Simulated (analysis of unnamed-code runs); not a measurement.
# Image-charge correction for V_P in BP, charge +1

A P vacancy in BP (F4̄3m), in a supercell of 54 atoms by PBEsol in SIESTA. The plot shows how the electrostatic potential at each atom differs from that in the perfect host once the defect carries the charge +1, beside the potential of a point charge in the host's dielectric, repeated with the cell.

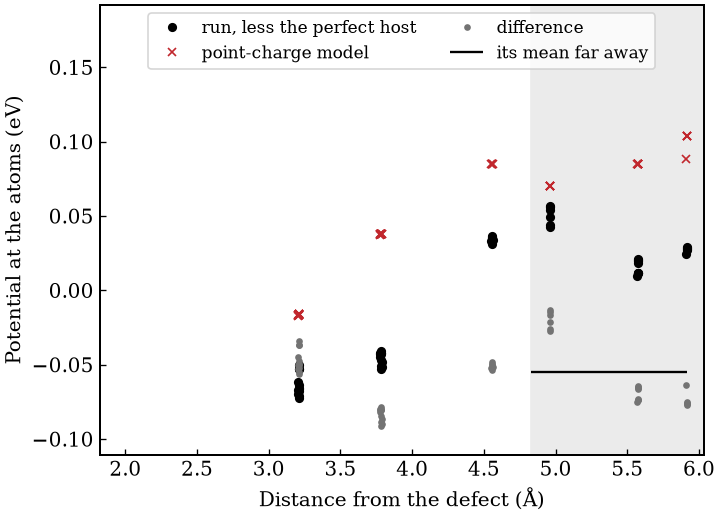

Near the defect the model needn't fit, since the charge is spread out and the atoms there have moved; far away the two should differ by a constant alone. The shaded range begins at 4.8 Å, the radius of the largest sphere that fits into the cell around the defect. Over the 19 atoms there the difference averages −0.055 eV, with a spread of 0.024 eV. The correction to the formation energy is the model's energy plus the charge times that shift: 0.253 + (+1) × (−0.055) = 0.198 eV. The marks of four atoms near the defect lie partly outside the plot.

Values given without a source come from calculations.

Wall times in the study that this comes from, which may hold more runs than are used here, all on 1 thread of Arm Neoverse V2, shared host:

| program | run | level | formula | atoms | charge | k-mesh | cutoff | basis | runs | wall time |
| --- | --- | --- | --- | --- | --- | --- | --- | --- | --- | --- |
| Quantum ESPRESSO's pw.x | SCF | PBEsol | BP | 2 | 0 | 12×12×12 | 1034 eV | – | 1 | 37 s |
| Quantum ESPRESSO's pw.x and pp.x | SCF and post-processing | PBEsol | BP | 54 | 0 | 2×2×2 | 1034 eV | – | 1 | 10 min |
| Quantum ESPRESSO's pw.x and pp.x | SCF and post-processing | PBEsol | B27P26 | 53 | -1 to +1 | 2×2×2 | 1034 eV | – | 2 | 19 to 21 min each |
| Quantum ESPRESSO's pw.x and pp.x | SCF and post-processing | PBEsol, spin-polarised | B27P26 | 53 | 0 | 2×2×2 | 1034 eV | – | 1 | 49 min |
